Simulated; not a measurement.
# BN (F-43m): vanadium_B, q = 0, part 2 of 2

How does the lattice of BN (F-43m) respond to vanadium_B at charge 0, and which states lie at the filling edge? The model is a cell of 64 host atoms with 1 B taken out and 1 V put in.

Plane-wave PAW DFT, PBE; relaxation and single points of a defect supercell.

So far: Starting point; Geometry, PBE.

## (2) Geometry, PBE (continued)

Level of this step: plane-wave PAW DFT, PBE; relaxation of all atoms of a defect supercell.

Step by step:

```csv
step,energy less that of the first step (eV),largest force component (eV/Å)
1,0.0000,12.6786
2,-8.1876,5.7242
3,-10.7772,0.4710
4,-10.8092,0.0236
5,-10.8094,0.0012
```

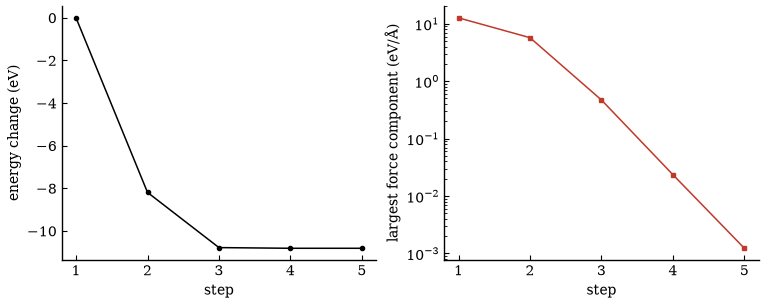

Energy and largest force along the relaxation.

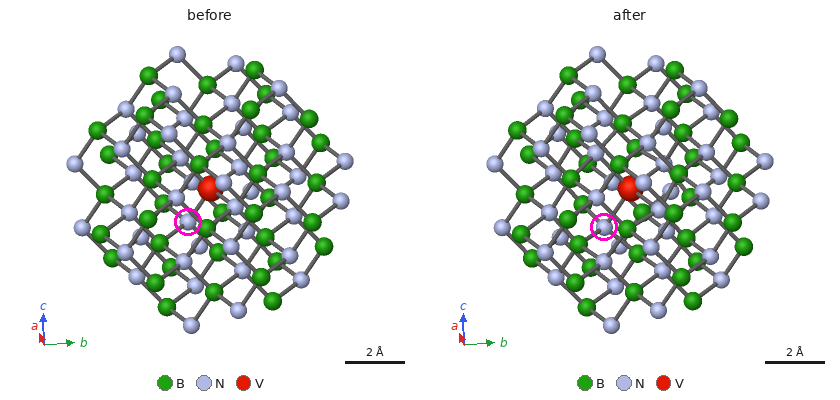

Before and after: the atoms that start within 5 Å of the centre. N8, which moves most, is ringed if it is among them.

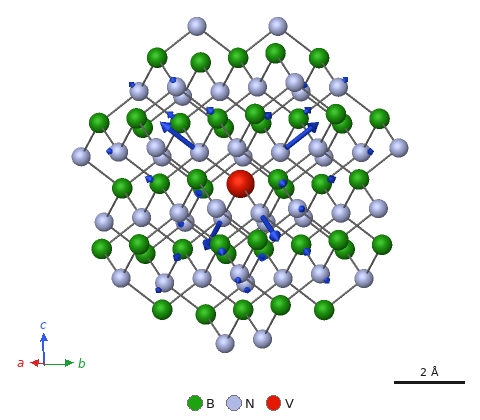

Displacements in the relaxation from the typed sites near the centre, exaggerated, the mean shift taken out; the longest in the cell stands for 0.25 Å.

The atoms that moved most (Å, from the sites as typed, ahead of the random displacement, the mean shift of all atoms taken out):

```
atom      dx      dy      dz  length
  N8  -0.147  -0.147   0.147   0.255
 N31  -0.147   0.147  -0.147   0.255
 N53   0.147  -0.147  -0.147   0.255
 N46   0.147   0.147   0.147   0.255
 B19  -0.035  -0.035   0.021   0.053
 B58  -0.021   0.035  -0.035   0.053
 B28  -0.035   0.021  -0.035   0.053
 B12  -0.035  -0.021   0.035   0.053
```

The largest force component ends at 0.0012 eV/Å, within the tolerance of 0.01 eV/Å. The energy fell by 10.81 eV, counted from the randomly displaced start.

Neighbours of V57 at the end:

```
atom  distance (Å)
  N8         1.824
 N31         1.824
 N53         1.824
 N46         1.824
 B28         2.612
 B50         2.612
 B19         2.612
 B27         2.612
 B34         2.612
 B12         2.612
 B60         2.612
 B51         2.612
 B58         2.612
 B42         2.612
 B44         2.612
 B59         2.612
```

## (3) Levels and charges at this geometry

The relaxed structure is kept and the sampling changed to a 2×2×2 shifted mesh. This run also reports how far each state near the gap is spread, and the spin density at the nuclei.

The sampling is now a 2×2×2 shifted mesh.

File q0_M2.point/input.yaml:

```yaml
crystal:
  checkpoint: "../q0_M2.relax_smeared.run"
  host: checkpoint
basis:
  ecutwfc: 420
  xc_grid: 2
hamiltonian:
  xc: pbe
kpoints:
  mp_grid: { grid: [2, 2, 2], shift: [0.5, 0.5, 0.5] }
magnetization:
  spin_polarized: true
  initial_magnetization: 2
  spin_locking: { lock_magnetization: hard }
scf:
  occupations: { method: fermi_dirac, width: 0.01 }
  max_iter: 60
output:
  forces: true
  eigenvalues: true
  charged_corrections:
    epsilon: 4.61
    static_epsilon: 6.97
    defect_position: [0.5, 0.5, 0.5]
  eigenstates: { localisation: true }
  populations: true
  efg: {}
  band_densities: [{ bands: [v1, v1] }, { bands: [c1, c1] }]
  write_density: true
  write_potential: true
  volumetric_format: npy
  elf: true
checkpoint:
  read: "../q0_M2.relax_smeared.run"
  write: "../q0_M2.point.run"
  compress: false
  write_wavefunctions: false
  write_every: 100000
```

Command:

```sh
$ dft run input.yaml --threads 4 --pin off --max-ram 9420MiB --backend cpu --events-out ev --progress --plain --runs-dir out
```

Numbers of over 12 decimals in the logs are rounded to 6 here.

Log:

```text
[...]
Warning: the atoms were moved onto the symmetric positions of the space group found under crystal.symmetry.tolerance 1.0e-5 (fractional; [...]
Warning: at least one further symmetry operation maps every atom of the structure, as the run holds it, onto an atom to within 2.36e-5 (fractional), and is not used: no operation is sought that the atoms, as the run holds them, miss by more than 2.00e-5, [...]
Warning: checkpoint.read: the run can stay near the saved state's solution: 52 site(s) moved relative to the saved geometry (max |Δs| = 4.336e-6 fractional); [...]
crystal.checkpoint: the structure is that of <dir>, a `relax` run, at its step 5: its result, under pbe at a charge of 0 e; 64 atoms read, 1 with a starting moment; crystal.structure_sha256 for this input is
[...]
Crystal: 64 atoms, lattice volume = 380.976 Å³
Basis set: ecut = 420 eV, 7441 PW (Γ), exchange–correlation on 100×100×100 points (8 copies of the dense FFT grid, shifted against one another)
Bands: 198, of which v1, the nominal top of the filled ones, is band 133 counted from 1 (132 counted from 0)
Symmetry: 6 space group operations
[...]
k-points: 2 of 8 (time reversal used)
[...]
Starting moments: Σ|m| = 2 μB on 1 of 64 sites; this step starts from the density that it was given
[...]
iter 1 solved again at ethr=1.72e-5 eV; its pass at ethr=3.10e-3 eV (dr2=4.58e-2 eV) is discarded
[...]
SCF iter   7: F=-20102.941451 eV  HF=-20102.941451 eV  |F-HF|=1.87e-8  |Δ(HF+E_count)|=   9.19e-8  Δρ=2.30e-6 (↑2.30e-6 ↓1.61e-6)  dr2=5.12e-8  dr2_m=1.40e-9  M=2.000 μB ∫|m|=2.174 μB  ethr=3.76e-11  ⟨swp⟩=10.5  Hψ=4530  notcnv=0
SCF 1 converged in 7 iterations: F = -20102.941451 eV  dr2 = 5.12e-8
[...]
SCF converged after 7 iterations
[...]
Magnetization: 2.0000 μB (134.0000 up, 132.0000 down)
Absolute magnetization: 2.1755 μB (∫|ρ↑−ρ↓|, with the PAW one-centre terms)
[...]
Per-site moments (μB) at R_I (Å): [(2.3823950599492578e-6, 0.647145), (0.000105896, 0.643425), (0.000106012, 0.643418), [... 61 left out ...]
Free energy (F): -20102.941451 eV
[...]
Internal energy: -20102.941451 eV  (E = F + TS)
E sigma→0 (E₀):  -20102.941451 eV
Fermi energy:    14.887746 (↑ 14.887746, ↓ 13.637003) eV
[...]
--- Forces (eV/Å), atoms counted from 1 ---
  atom   1  B     -0.00006290    -0.00006290    -0.00006290
  atom   2  B      0.01535473     0.01137086    -0.01115441
  [... 5 atoms left out ...]
  atom   8  N      0.08052693     0.08052693    -0.08061421
  [... 18 atoms left out ...]
  atom  27  B     -0.07084817     0.07059783    -0.07646180
  atom  28  B     -0.07048232     0.07652901    -0.07048232
  [... 2 atoms left out ...]
  atom  31  N      0.08052693    -0.08061421     0.08052693
  [... 14 atoms left out ...]
  atom  46  N     -0.08072091    -0.08072091    -0.08072091
  [... 3 atoms left out ...]
  atom  50  B      0.07652901    -0.07048232    -0.07048232
  [... 2 atoms left out ...]
  atom  53  N     -0.08061421     0.08052693     0.08052693
  [... 3 atoms left out ...]
  atom  57  V      0.00059822     0.00059822     0.00059822
  atom  58  B     -0.07646180     0.07059783    -0.07084817
  [... 1 atom left out ...]
  atom  60  B      0.07059783    -0.07646180    -0.07084817
  [... 4 atoms left out ...]
  max |Σ_I F_I| component: 3.01e-8 eV/Å
--- PAW observables at the nuclei: V_zz in 10²¹ V/m², potentials from the cell's mean, atoms counted from 1 ---
  [... 14 lines on atoms farther from the defect left out ...]
  atom   8  N  V_zz =    -4.404509   η = 0.0001   by run symmetry: allowed
            electrostatic potential = -519.000101 V   contact ρ = 1411.647103 e/Å³   contact ρ_s (e/Å³): all electrons -0.131957, valence -0.147697
  [... 36 lines on atoms farther from the defect left out ...]
  atom  27  B  V_zz =    +0.265146   η = 0.3563   by run symmetry: allowed
[...]
atom  28  B  V_zz =    +0.265156   η = 0.3561   by run symmetry: allowed
[...]
atom  31  N  V_zz =    -4.404509   η = 0.0001   by run symmetry: allowed
[...]
atom  46  N  V_zz =    -4.403680   η = 0.0000   by run symmetry: allowed
[...]
atom  50  B  V_zz =    +0.265156   η = 0.3561   by run symmetry: allowed
[...]
atom  53  N  V_zz =    -4.404509   η = 0.0001   by run symmetry: allowed
[...]
atom  57  V  V_zz =    +0.001187   η = 0.0000   by run symmetry: allowed
[...]
atom  58  B  V_zz =    +0.265146   η = 0.3563   by run symmetry: allowed
[...]
atom  60  B  V_zz =    +0.265146   η = 0.3563   by run symmetry: allowed
[...]
--- Band table (eV) ---
[...]
[... further k-points left out ...]
--- Löwdin populations: 64 sites ---
  site symbol       q [e]    m [muB]
     0      B      2.6855     0.0000
     1      B      2.6869     0.0003
  [... 5 atoms left out ...]
     7      N      5.3677    -0.0212
  [... 18 atoms left out ...]
    26      B      2.7177     0.0104
    27      B      2.7178     0.0104
  [... 2 atoms left out ...]
    30      N      5.3677    -0.0212
  [... 14 atoms left out ...]
    45      N      5.3677    -0.0212
  [... 3 atoms left out ...]
    49      B      2.7178     0.0104
  [... 2 atoms left out ...]
    52      N      5.3677    -0.0212
  [... 3 atoms left out ...]
    56      V     11.9798     1.9235
    57      B      2.7177     0.0104
  [... 1 atom left out ...]
    59      B      2.7177     0.0104
  [... 4 atoms left out ...]
  spilling = 0.003532 (of n_electrons = 266.000000)
--- Band densities, each state counted as filled ---
  window                                       electrons  max residual (eV)  cut levels
  bands: [v1, v1]                    1.000000 + 1.000000             3.1e-4           4
  bands: [c1, c1]                    1.000000 + 1.000000             3.1e-4           4
```

The job ended after 24 s (4 threads of Arm Neoverse V2, shared host; peak memory 1.7 GiB; 81 s of CPU time).

Reading the cycles: dr2 is the Hartree energy of the density residual (eV), the measure of convergence; HF is the Harris–Foulkes estimate of the energy, which meets the free energy F at convergence.

Under PBE at a 2×2×2 shifted mesh the largest force component on this structure is 0.08 eV/Å.

From eigenstates.tsv, first k-point; energies on the run's zero. The participation number counts the atoms that a state is spread over, of 64; bands count from 0.

```csv
spin,band,energy (eV),occupation,participation,largest share on,share
down,126,10.268,1.00,43.8,N32,0.04
down,127,10.589,1.00,23.9,N46,0.14
down,128,10.589,1.00,23.9,N31,0.11
down,129,10.680,1.00,9.3,N8,0.28
down,130,11.133,1.00,41.8,N46,0.06
down,131,11.133,1.00,41.8,N31,0.05
down,132,16.141,0.00,3.2,V57,0.55
down,133,16.141,0.00,3.2,V57,0.55
down,134,16.171,0.00,6.2,V57,0.39
down,135,16.346,0.00,3.6,V57,0.52
down,136,16.346,0.00,3.6,V57,0.52
up,128,10.517,1.00,23.8,N31,0.10
up,129,10.603,1.00,11.0,N8,0.25
up,130,11.091,1.00,45.7,N46,0.04
up,131,11.091,1.00,45.7,V57,0.04
up,132,14.048,1.00,1.7,V57,0.75
up,133,14.048,1.00,1.7,V57,0.75
up,134,15.720,0.00,4.5,V57,0.46
up,135,15.861,0.00,5.2,V57,0.42
up,136,15.861,0.00,5.2,V57,0.42
up,137,17.407,0.00,50.6,V57,0.06
up,138,17.515,0.00,37.7,V57,0.11
```

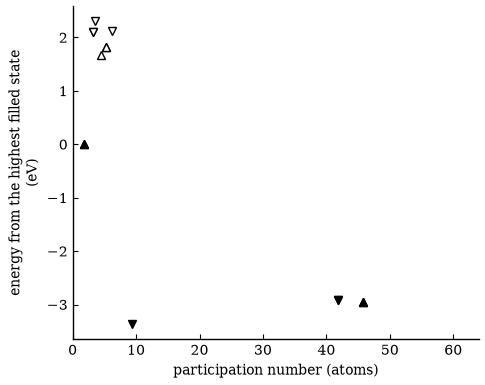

States next to the filling edge at the first k-point: energy against spread. Filled marks are occupied, open marks empty; triangles up and down are the spins.

Under PBE at the first k-point of a 2×2×2 shifted mesh, the highest filled state is spin up, spread over 2 of 64 atoms, and the lowest empty one, 1.67 eV above it, is spin up, spread over 5 of 64 atoms.

Löwdin populations of the atoms near the centre, and their excess over far atoms of the same element, which can also hold differences between inequivalent host sites (the log counts sites from 0):

```
atom  distance from the centre (Å)  electrons  excess
 V57                          0.00     11.980       -
 N31                          1.82      5.368   0.091
 N53                          1.82      5.368   0.091
  N8                          1.83      5.368   0.091
 N46                          1.83      5.368   0.091
 B28                          2.61      2.718   0.028
 B58                          2.61      2.718   0.028
 B50                          2.61      2.718   0.028
```

The largest moments in the atoms' spheres: V57 1.30, N31 -0.01, N53 -0.01, N8 -0.01, N46 -0.01, B50 0.01 μB.

Isotropic hyperfine couplings from the contact spin densities (Fermi contact term with core polarisation, no dipolar part), the largest:

| atom | isotope | distance from the centre (Å) | contact spin density (e/Å³) | A (MHz) |
| --- | --- | --- | --- | --- |
| V57 | 51V | 0.00 | -1.13 | -98.8 |
| B19 | 11B | 2.61 | 0.0746 | 7.9 |
| B28 | 11B | 2.61 | 0.0746 | 7.9 |
| B42 | 11B | 2.61 | 0.0746 | 7.9 |
| B44 | 11B | 2.62 | 0.0746 | 7.9 |
| B50 | 11B | 2.61 | 0.0746 | 7.9 |
| B59 | 11B | 2.61 | 0.0746 | 7.9 |
| B12 | 11B | 2.61 | 0.0746 | 7.9 |
| B27 | 11B | 2.61 | 0.0746 | 7.9 |
| B34 | 11B | 2.61 | 0.0746 | 7.9 |

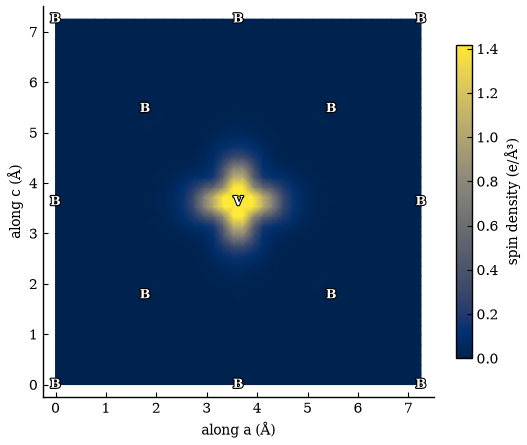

Spin density in the ac plane at fractional y = 0.500, through the centre, with atoms of B and V within 0.45 Å of it.

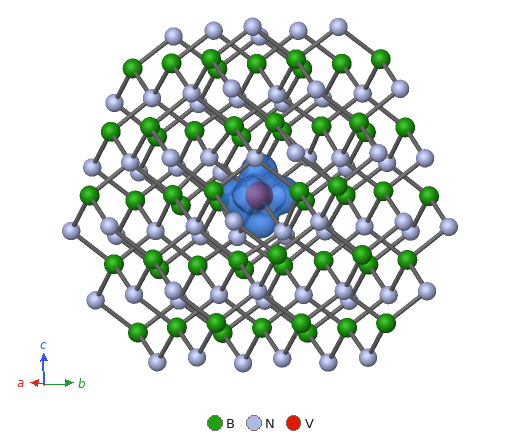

Surface of spin density = 0.11 e/Å³, which holds about 70 % of the integral of its size. Atoms within 5.5 Å of the centre are drawn.

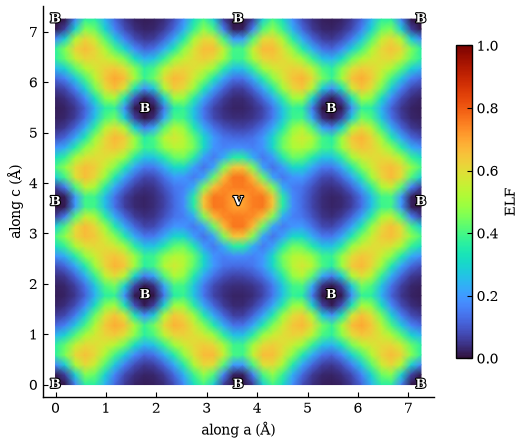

ELF in the ac plane at fractional y = 0.500, through the centre, with atoms of B and V within 0.45 Å of it. It is the smooth field of the valence electrons, not physical close to the nuclei.

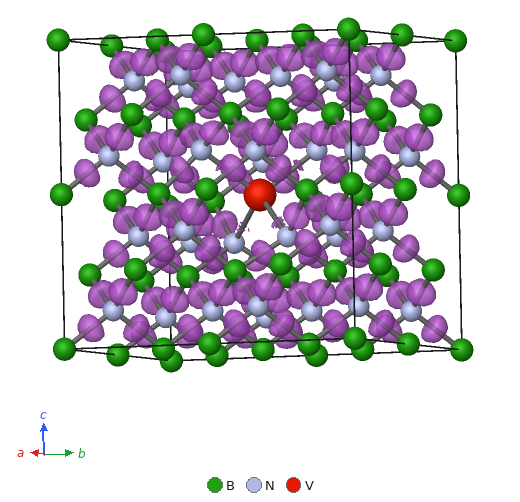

Surface of ELF = 0.85. Bonds to atoms that aren't drawn are left out.

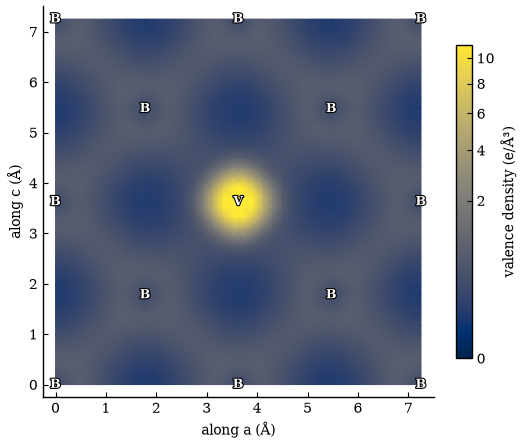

Valence density in the ac plane at fractional y = 0.500, through the centre, with atoms of B and V within 0.45 Å of it. It is the smooth field of the valence electrons, not physical close to the nuclei. The colour scale is stretched toward low values.

## (4) Outcome

- charge: 0
- total moment: 2.00 μB, locked in the input
- energy gained in the first finished relaxation of this state as set up: 10.81 eV, from the randomly displaced start
- largest displacement from the ideal sites: 0.25 Å
- neighbours of V57: N 1.82, N 1.82, N 1.82, N 1.82, B 2.61, B 2.61, B 2.61, B 2.61, B 2.61, B 2.61, B 2.61, B 2.61, B 2.61, B 2.61 Å
- move of V57 off its site: 0.00 Å
- highest filled state at the first k-point: spin up, spread over 2 of 64 atoms
- lowest empty state at the first k-point: 1.67 eV above it, spin up, spread over 5 of 64 atoms
- largest moment in an atom's sphere: 1.30 μB on V57
- largest contact hyperfine coupling: -99 MHz (51V, V57)

What this shows: At charge 0 the cell relaxes by 10.81 eV from its start (a figure that depends in part on that start) in its first finished relaxation; after the last one (PBE) atoms stand up to 0.25 Å from the ideal sites; at the first k-point the highest filled state is spread over 2 of 64 atoms and the lowest empty one lies 1.67 eV above it. place-levels (PBE) holds charge 0 at 2 μB. The energy fell by 10.809 eV from the randomly displaced start; against the sites as typed, N8 ends farthest off, by 0.25 Å, once the mean shift is taken out. What this leaves open: the images are only 7.2 Å apart; PBE makes the gap too small and tends to spread out bound carriers.

[Logs are printed without paths, hosts, clocks, repeated set-up lines and the standing remarks that a program may print on its own settings, such as how far it seeks lower states.]

[Hosts, paths, dates, database ids (printed as entryN), source tags and the programs' standing remarks are cut or masked in the printed files.]

[A defect's name tells the site on which it was built; relaxed atoms can leave that site.]

[For some hosts the program warned that the k-mesh of the response run may be too coarse for force constants and the static dielectric constant; such warnings are not shown here.]
